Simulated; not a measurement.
# KNaICl: a line through a two-coordinate scan, part 2 of 2

Aim: follow the energy of KNaICl (P4/mmm, No. 123; 4 atoms in the cell) along one coordinate, amplitude of mode 1 (98i cm⁻¹), with the other held at amplitude of mode 5 (37 cm⁻¹) = −0.205 Å.

DFT PBEsol, scalar-relativistic, plane waves, PAW. The steps go on from the part before.

## Step 6: Grid point (−0.28 Å, −0.205 Å)

input.yaml

```yaml
crystal:
  lattice:
    - [4.4261020103, 0.0, 0.0]
    - [0.0, 4.4261020103, 0.0]
    - [0.0, 0.0, 6.6848318089]
  atoms:
    - { symbol: K, position: [0.4536386646, 0.5, 0.4998769089] }
    - { symbol: Na, position: [0.0145469849, 0.0, -0.0418858706] }
    - { symbol: I, position: [0.5220794492, 0.5, 0.0010498933] }
    - { symbol: Cl, position: [-0.0373416989, 0.0, 0.5235408461] }
basis:
  ecutwfc: 520.0
kpoints:
  mp_grid: { grid: [4, 4, 2] }
hamiltonian:
  xc: pbesol
scf:
  occupations: { method: gaussian, width: 0.05 }
output:
  forces: true
  stress: true
  eigenvalues: true
```

Run with:

```bash
$ dft run input.yaml --threads 1 --pin off --max-ram 2048MiB --backend cpu --events-out ev --progress --plain --runs-dir out
```

Output:

```text
[... 41 lines left out ...]
SCF 1 converged in 7 iterations: F = -11491.270865 eV  dr2 = 4.48e-9
SCF converged after 7 iterations
Free energy (F): -11491.270865 eV
Harris-Foulkes:  -11491.270865 eV  (|F-HF|=1.75e-9)
Internal energy: -11491.270865 eV  (E = F + TS)
E sigma→0 (E₀):  -11491.270865 eV
Fermi energy:    3.983610 eV
--- Per-component energies (eV) ---
  E_band       = -754.731003
  E_kinetic    = 725.766546
  E_local      = -4451.607177  (includes V_loc(G=0)·N_el)
  E_nonlocal   = 70.206503
  E_hartree    = 1924.678160
  E_xc         = -405.585094
  E_vxc        = -463.878928  (∫ρ·V_xc dr)
  E_paw        = -6394.676587  (= ΣΔE_a)
  E_vpaw       = -484.577034  (= ΣTr[D̂ρ^β])
  E_aug_tail   = -0.000026  (compensation charges beyond the density's cutoff)
  E_ewald      = -2960.706343
  E_core_change = 0.653153  (= ΣΔE_core)
  E_smearing   = -0.000000  (= −TS)
  E_closure    = 0.000000  (closes the sum)
  Σ components = -11491.270865   (vs F -11491.270865, Δ=0.00e0)
--- Forces (eV/Å), atoms counted from 1 ---
  atom   1  K      0.04267301     0.00000000    -0.00858137
  atom   2  Na    -0.00928260     0.00000000    -0.13508240
  atom   3  I     -0.06293273     0.00000000     0.02988072
  atom   4  Cl     0.02955723     0.00000000     0.11371233
  max |Σ_I F_I| component: 7.07e-5 eV/Å
--- Stress (GPa, compression-positive) ---
       -0.047014       0.000000      -0.183902
        0.000000       0.056449       0.000000
       -0.183902       0.000000       0.369195
  P = ⅓ Tr σ = 0.1262 GPa (1.262 kbar)
--- Band table (eV; the first three rows and the last of 18) ---
  k-point 0: bands = ["-47.9120", "-40.8301", "-40.8257", "-40.8085", "-40.8075", "-40.8064", "-25.6146", "-19.9962", "-19.9962", "-19.9851", "-10.5079", "-9.2808", "-9.1642", "-9.1636", "-8.7412", "0.5639", "1.3579", "1.3618", "1.8371", "1.9145", "1.9291", "5.9792", "7.8771", "8.1866", "9.6251"]
  k-point 1: bands = ["-47.9120", "-40.8301", "-40.8257", "-40.8085", "-40.8075", "-40.8064", "-25.6146", "-19.9962", "-19.9962", "-19.9852", "-10.5036", "-9.4820", "-9.1633", "-9.1611", "-8.4917", "0.8512", "1.0262", "1.4123", "1.4156", "1.8397", "1.8446", "6.9363", "8.1117", "8.4027", "8.6220"]
  k-point 2: bands = ["-47.9120", "-40.8302", "-40.8256", "-40.8085", "-40.8076", "-40.8064", "-25.6126", "-19.9986", "-19.9958", "-19.9850", "-10.5977", "-9.2775", "-9.1547", "-9.0512", "-8.6681", "0.7123", "0.8885", "1.1042", "1.2950", "1.7325", "1.9376", "7.0151", "8.5362", "8.8538", "9.1728"]
  k-point 17: bands = ["-47.9119", "-40.8302", "-40.8253", "-40.8085", "-40.8076", "-40.8063", "-25.6070", "-19.9996", "-19.9993", "-19.9848", "-10.4468", "-9.4106", "-9.2393", "-9.2387", "-8.2796", "0.5993", "0.6164", "1.0418", "1.0442", "1.1322", "1.4511", "7.3949", "9.0831", "9.1564", "9.4295"]
```

Run time: 12 s. Hardware: 1 thread of Intel Xeon Platinum 8259CL at 2.50GHz (Skylake/Cascade Lake), shared host; peak memory 0.45 GiB.

On the map this point reads −28 meV.

## Step 7: Point (−0.14 Å, −0.205 Å)

input.yaml

```yaml
crystal:
  lattice:
    - [4.4261020103, 0.0, 0.0]
    - [0.0, 4.4261020103, 0.0]
    - [0.0, 0.0, 6.6848318089]
  atoms:
    - { symbol: K, position: [0.4536386646, 0.5, 0.4999384545] }
    - { symbol: Na, position: [0.0145469849, 0.0, -0.0209429353] }
    - { symbol: I, position: [0.5220794492, 0.5, 0.0005249467] }
    - { symbol: Cl, position: [-0.0373416989, 0.0, 0.5117704231] }
basis:
  ecutwfc: 520.0
kpoints:
  mp_grid: { grid: [4, 4, 2] }
hamiltonian:
  xc: pbesol
scf:
  occupations: { method: gaussian, width: 0.05 }
output:
  forces: true
  stress: true
  eigenvalues: true
```

Run with:

```bash
$ dft run input.yaml --threads 1 --pin off --max-ram 2048MiB --backend cpu --events-out ev --progress --plain --runs-dir out
```

Output:

```text
Warning: RAYON_NUM_THREADS=1 ignored (pool sized by the plan → 1); use --threads N
Engine: dft, x86_64-unknown-linux-gnu
Pseudopotentials: kind: paw
Pseudopotential: K, paw, valence charge 9, recommended cutoff 420 eV (normal), K.paw
Pseudopotential: Na, paw, valence charge 9, recommended cutoff 420 eV (normal), Na.paw
Pseudopotential: I, paw, valence charge 17, recommended cutoff 420 eV (normal), I.paw
Pseudopotential: Cl, paw, valence charge 7, recommended cutoff 420 eV (normal), Cl.paw
Functional definition: PBEsol
  exchange = pbesol_x
  correlation = pbesol_c
Crystal: 4 atoms, lattice volume = 130.958 Å³
Basis set: ecut = 520 eV, 3485 PW (Γ), exchange–correlation on 72×72×100 points (8 copies of the dense FFT grid, shifted against one another)
Bands: 26, of which v1, the nominal top of the filled ones, is band 21 counted from 1 (20 counted from 0)
Symmetry: 2 space group operations
Space group: Pm (ITA 6), of the structure as read, at distance tolerance 5.1e-5 Å
k-points: 18 of 32 (time reversal used)
Non-local potential: K, projectors of the file, l = 0: 3, l = 1: 2, l = 2: 2
Non-local potential: Na, projectors of the file, l = 0: 3, l = 1: 2, l = 2: 1
Non-local potential: I, projectors of the file, l = 0: 2, l = 1: 2, l = 2: 2, l = 3: 2
Non-local potential: Cl, projectors of the file, l = 0: 2, l = 1: 2, l = 2: 2
PAW form: soft (Blöchl's): semilocal exchange-correlation on the pseudo side does not see the compensation charge
PAW frozen core: K, regenerated for the run's functional, and the local potential with it (the file was generated under x = pbe(κ = 0.804, μ = 0.2195149727645171), c = pbe(β = 0.06672455060314922))
PAW frozen core: Na, regenerated for the run's functional, and the local potential with it (the file was generated under x = pbe(κ = 0.804, μ = 0.2195149727645171), c = pbe(β = 0.06672455060314922))
PAW frozen core: I, regenerated for the run's functional, and the local potential with it (the file was generated under x = pbe(κ = 0.804, μ = 0.2195149727645171), c = pbe(β = 0.06672455060314922))
PAW frozen core: Cl, regenerated for the run's functional, and the local potential with it (the file was generated under x = pbe(κ = 0.804, μ = 0.2195149727645171), c = pbe(β = 0.06672455060314922))
PAW one-centre angular grid: K, 110 points (default); XC on 64 Gauss nodes
PAW one-centre angular grid: Na, 110 points (default); XC on 64 Gauss nodes
PAW one-centre angular grid: I, 590 points (default); XC on 64 Gauss nodes
PAW one-centre angular grid: Cl, 110 points (default); XC on 64 Gauss nodes
Initial density: superposition of atomic densities (neutral atoms: chi_scale 0, normalization atom), corrected by the library's trained network
Initial wavefunctions: pseudopotential atomic-orbital guess
Functional: x = pbesol(κ = 0.804, μ = 0.12345679012345678), c = pbesol(β = 0.046)
SCF iter   1: F=—  HF=-11491.249346 eV  |F-HF|=—  |Δ(HF+E_count)|=         —  Δρ=2.69e-3  dr2=9.99e-3  ethr=1.77e-3  ⟨swp⟩=9.5  Hψ=2548  notcnv=0
preconditioner: auto → Resta (q_TF=auto, 2.257 Å⁻¹)  ε∞=2.5  [insulator: Δε(μ)=4.005 eV  Ē_g=12.461 eV  σ=0.050 eV  W_gap=1.00  n_scr=28 (ndim 8)  ℏωp=15.2 eV  f_vac=0.106  D(μ)=0.00/eV (n_scr^D=0)  ε∞_Penn≈2.5]
SCF iter   2: F=—  HF=-11491.244538 eV  |F-HF|=—  |Δ(HF+E_count)|=   4.81e-3  Δρ=1.17e-3  dr2=1.94e-3  ethr=2.38e-5  ⟨swp⟩=2.1  Hψ=902  notcnv=0  defer=8
SCF iter   3: F=—  HF=-11491.244284 eV  |F-HF|=—  |Δ(HF+E_count)|=   2.54e-4  Δρ=3.17e-4  dr2=1.04e-4  ethr=4.62e-6  ⟨swp⟩=2.0  Hψ=810  notcnv=0
automatic band count: iteration 3 solves 25 bands in place of 26: the levels show a gap, and the empty bands left out lie too high to hold charge; the band table lists the bands solved (type scf.n_extra_bands for more)
SCF iter   4: F=—  HF=-11491.244291 eV  |F-HF|=—  |Δ(HF+E_count)|=   7.21e-6  Δρ=1.25e-4  dr2=2.12e-5  ethr=2.46e-7  ⟨swp⟩=2.0  Hψ=810  notcnv=0
SCF iter   5: F=—  HF=-11491.244282 eV  |F-HF|=—  |Δ(HF+E_count)|=   8.90e-6  Δρ=5.61e-5  dr2=4.70e-6  ethr=5.05e-8  ⟨swp⟩=2.0  Hψ=538  notcnv=0
SCF iter   6: F=—  HF=-11491.244286 eV  |F-HF|=—  |Δ(HF+E_count)|=   4.08e-6  Δρ=1.33e-5  dr2=3.41e-7  ethr=1.12e-8  ⟨swp⟩=2.0  Hψ=558  notcnv=0
SCF iter   7: F=-11491.244287 eV  HF=-11491.244287 eV  |F-HF|=3.28e-9  |Δ(HF+E_count)|=   2.55e-7  Δρ=2.17e-6  dr2=6.15e-9  ethr=2.38e-10  ⟨swp⟩=7.5  Hψ=2138  notcnv=0
SCF 1 converged in 7 iterations: F = -11491.244287 eV  dr2 = 6.15e-9
SCF converged after 7 iterations
Free energy (F): -11491.244287 eV
Harris-Foulkes:  -11491.244287 eV  (|F-HF|=3.28e-9)
Internal energy: -11491.244287 eV  (E = F + TS)
E sigma→0 (E₀):  -11491.244287 eV
Fermi energy:    3.943554 eV
--- Per-component energies (eV) ---
  E_band       = -755.249846
  E_kinetic    = 725.630205
  E_local      = -4440.733469  (includes V_loc(G=0)·N_el)
  E_nonlocal   = 70.186145
  E_hartree    = 1919.025245
  E_xc         = -405.520717
  E_vxc        = -463.793151  (∫ρ·V_xc dr)
  E_paw        = -6394.679869  (= ΣΔE_a)
  E_vpaw       = -484.594155  (= ΣTr[D̂ρ^β])
  E_aug_tail   = -0.000032  (compensation charges beyond the density's cutoff)
  E_ewald      = -2965.804947
  E_core_change = 0.653153  (= ΣΔE_core)
  E_smearing   = -0.000000  (= −TS)
  E_closure    = -0.000000  (closes the sum)
  Σ components = -11491.244287   (vs F -11491.244287, Δ=0.00e0)
--- Forces (eV/Å), atoms counted from 1 ---
  atom   1  K      0.04242038     0.00000000    -0.00360162
  atom   2  Na    -0.00770786     0.00000000    -0.10182246
  atom   3  I     -0.06371114     0.00000000     0.01706768
  atom   4  Cl     0.02901018     0.00000000     0.08830933
  max |Σ_I F_I| component: 4.71e-5 eV/Å
--- Stress (GPa, compression-positive) ---
       -0.027667       0.000000      -0.101051
        0.000000       0.073264       0.000000
       -0.101051       0.000000       0.057158
  P = ⅓ Tr σ = 0.0343 GPa (0.343 kbar)
--- Band table (eV; the first three rows and the last of 18) ---
  k-point 0: bands = ["-48.0000", "-40.8658", "-40.8612", "-40.8421", "-40.8412", "-40.8398", "-25.5779", "-20.0823", "-20.0818", "-20.0739", "-10.4423", "-9.2502", "-9.1269", "-9.1256", "-8.7777", "0.5982", "1.4087", "1.4143", "1.8609", "1.8845", "1.8993", "5.9431", "7.8771", "8.1984", "9.6085"]
  k-point 1: bands = ["-48.0000", "-40.8658", "-40.8612", "-40.8421", "-40.8412", "-40.8398", "-25.5779", "-20.0823", "-20.0818", "-20.0740", "-10.4373", "-9.4693", "-9.1253", "-9.1231", "-8.5114", "0.9032", "1.0278", "1.4802", "1.4817", "1.7927", "1.7988", "6.9085", "8.1251", "8.4383", "8.5737"]
  k-point 2: bands = ["-48.0000", "-40.8658", "-40.8611", "-40.8421", "-40.8413", "-40.8397", "-25.5758", "-20.0847", "-20.0814", "-20.0738", "-10.5365", "-9.2454", "-9.1171", "-9.0094", "-8.7040", "0.7666", "0.8732", "1.1264", "1.3511", "1.7400", "1.8974", "6.9810", "8.5549", "8.8520", "9.1709"]
  k-point 17: bands = ["-47.9999", "-40.8659", "-40.8607", "-40.8422", "-40.8413", "-40.8396", "-25.5702", "-20.0856", "-20.0851", "-20.0735", "-10.3825", "-9.3895", "-9.2016", "-9.2008", "-8.3047", "0.5750", "0.5892", "1.0877", "1.1102", "1.1861", "1.4382", "7.3673", "9.0618", "9.1314", "9.4338"]
```

Run time: 9.9 s. Hardware: 1 thread of Intel Xeon Platinum 8259CL at 2.50GHz (Skylake/Cascade Lake), shared host; peak memory 0.44 GiB.

That is −1.4 meV from the zero.

## Step 8: Point (0.00 Å, −0.205 Å)

input.yaml

```yaml
crystal:
  lattice:
    - [4.4261020103, 0.0, 0.0]
    - [0.0, 4.4261020103, 0.0]
    - [0.0, 0.0, 6.6848318089]
  atoms:
    - { symbol: K, position: [0.4536386646, 0.5, 0.5] }
    - { symbol: Na, position: [0.0145469849, 0.0, 0.0] }
    - { symbol: I, position: [0.5220794492, 0.5, 0.0] }
    - { symbol: Cl, position: [-0.0373416989, 0.0, 0.5] }
basis:
  ecutwfc: 520.0
kpoints:
  mp_grid: { grid: [4, 4, 2] }
hamiltonian:
  xc: pbesol
scf:
  occupations: { method: gaussian, width: 0.05 }
output:
  forces: true
  stress: true
  eigenvalues: true
```

Run with:

```bash
$ dft run input.yaml --threads 1 --pin off --max-ram 2048MiB --backend cpu --events-out ev --progress --plain --runs-dir out
```

Output:

```text
[... 40 lines left out ...]
SCF 1 converged in 6 iterations: F = -11491.233103 eV  dr2 = 3.28e-8
SCF converged after 6 iterations
Free energy (F): -11491.233103 eV
Harris-Foulkes:  -11491.233103 eV  (|F-HF|=3.38e-8)
Internal energy: -11491.233103 eV  (E = F + TS)
E sigma→0 (E₀):  -11491.233103 eV
Fermi energy:    3.929502 eV
--- Per-component energies (eV) ---
  E_band       = -755.437131
  E_kinetic    = 725.591253
  E_local      = -4437.209457  (includes V_loc(G=0)·N_el)
  E_nonlocal   = 70.182060
  E_hartree    = 1917.186744
  E_xc         = -405.501427
  E_vxc        = -463.767448  (∫ρ·V_xc dr)
  E_paw        = -6394.681226  (= ΣΔE_a)
  E_vpaw       = -484.600887  (= ΣTr[D̂ρ^β])
  E_aug_tail   = -0.000035  (compensation charges beyond the density's cutoff)
  E_ewald      = -2967.454167
  E_core_change = 0.653153  (= ΣΔE_core)
  E_smearing   = -0.000000  (= −TS)
  E_closure    = -0.000000  (closes the sum)
  Σ components = -11491.233103   (vs F -11491.233103, Δ=0.00e0)
--- Forces (eV/Å), atoms counted from 1 ---
  atom   1  K      0.04235330     0.00000000    -0.00000000
  atom   2  Na    -0.00642741     0.00000000     0.00000000
  atom   3  I     -0.06400699     0.00000000     0.00000000
  atom   4  Cl     0.02806883     0.00000000    -0.00000000
  max |Σ_I F_I| component: 1.23e-5 eV/Å
--- Stress (GPa, compression-positive) ---
       -0.020805       0.000000       0.000000
        0.000000       0.079065       0.000000
        0.000000       0.000000      -0.025516
  P = ⅓ Tr σ = 0.0109 GPa (0.109 kbar)
--- Band table (eV; the first three rows and the last of 18) ---
  k-point 0: bands = ["-48.0303", "-40.8785", "-40.8738", "-40.8542", "-40.8533", "-40.8517", "-25.5654", "-20.1118", "-20.1112", "-20.1049", "-10.4199", "-9.2398", "-9.1143", "-9.1128", "-8.7903", "0.6093", "1.4247", "1.4309", "1.8700", "1.8751", "1.8901", "5.9302", "7.8766", "8.2027", "9.6033"]
  k-point 1: bands = ["-48.0303", "-40.8785", "-40.8738", "-40.8542", "-40.8533", "-40.8517", "-25.5654", "-20.1118", "-20.1112", "-20.1049", "-10.4147", "-9.4656", "-9.1124", "-9.1103", "-8.5178", "0.9163", "1.0331", "1.5041", "1.5051", "1.7755", "1.7822", "6.8988", "8.1291", "8.4508", "8.5569"]
  k-point 2: bands = ["-48.0303", "-40.8786", "-40.8737", "-40.8542", "-40.8533", "-40.8517", "-25.5634", "-20.1143", "-20.1107", "-20.1047", "-10.5157", "-9.2346", "-9.1044", "-8.9953", "-8.7164", "0.7903", "0.8572", "1.1384", "1.3700", "1.7435", "1.8837", "6.9689", "8.5609", "8.8507", "9.1702"]
  k-point 17: bands = ["-48.0302", "-40.8786", "-40.8734", "-40.8542", "-40.8534", "-40.8516", "-25.5578", "-20.1152", "-20.1145", "-20.1044", "-10.3606", "-9.3827", "-9.1888", "-9.1880", "-8.3133", "0.5654", "0.5785", "1.1031", "1.1327", "1.2069", "1.4341", "7.3580", "9.0546", "9.1230", "9.4353"]
```

Run time: 7.5 s. Hardware: 1 thread of Intel Xeon Platinum 8259CL at 2.50GHz (Skylake/Cascade Lake), shared host; peak memory 0.45 GiB.

On the map this point reads 10 meV.

## Step 9: Results

The summary covers parts 1 to 2.

```
amplitude of mode 1 (98i cm⁻¹), largest displacement (Å)  step  energy (meV)  slope (meV per Å)  pressure (GPa)  band gap on the k-mesh (eV)  largest force on an atom (eV/Å)
                                                   −0.70     3           247              −2927            2.06                        3.884                             1.89
                                                   −0.56     4           4.8               −832            0.90                        3.939                             0.53
                                                   −0.42     5           −45                −20            0.36                        3.973                             0.07
                                                   −0.28     6           −28                200            0.13                        3.991                             0.14
                                                   −0.14     7          −1.4                152            0.03                        3.999                             0.10
                                                    0.00     8            10                  0            0.01                        4.001                             0.06
                                                    0.14     –          −1.4               −152            0.03                        3.999                             0.10
                                                    0.28     –           −28               −200            0.13                        3.991                             0.14
                                                    0.42     –           −45                 20            0.36                        3.973                             0.07
                                                    0.56     –           4.8                832            0.90                        3.939                             0.53
                                                    0.70     –           247               2927            2.06                        3.884                             1.89
```

Energies count from the relaxed high-symmetry cell. Rows without a step come from runs not printed here or follow by symmetry. Slopes come from the forces (and the stress, where the cell changes), not from differences of energies.

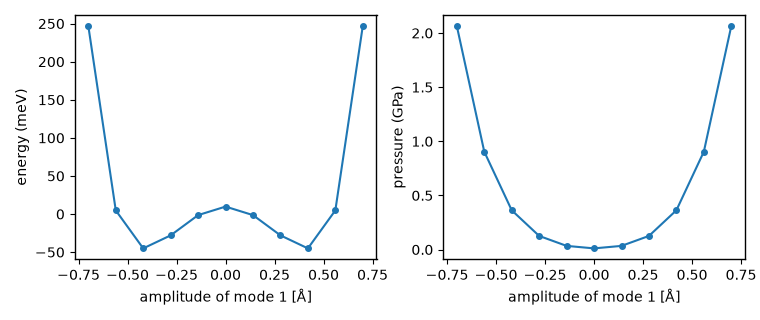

Energy and pressure along the line.

What this shows: The lowest point of the line is at −0.42 Å, −45 meV from the zero. The line crosses 2 dips, all of one depth. The highest point computed, at −0.70 Å, lies 292 meV above the lowest. This is one cut through a surface in two coordinates; the map's lowest point lies off it. The cutoff or the k-mesh is coarse on purpose, so the map is rough. The reference is no minimum along the unstable mode, and wells on the map were not tested along the other modes. Spin-orbit coupling is left out, which matters for the bands of I. The settings are coarse, so take the values as rough.

The gaps are Kohn-Sham values of a semilocal functional, not quasiparticle or optical gaps. Such gaps usually fall short of the measured ones; spin-orbit coupling, left out here, narrows gaps with I, so the two errors partly cancel.
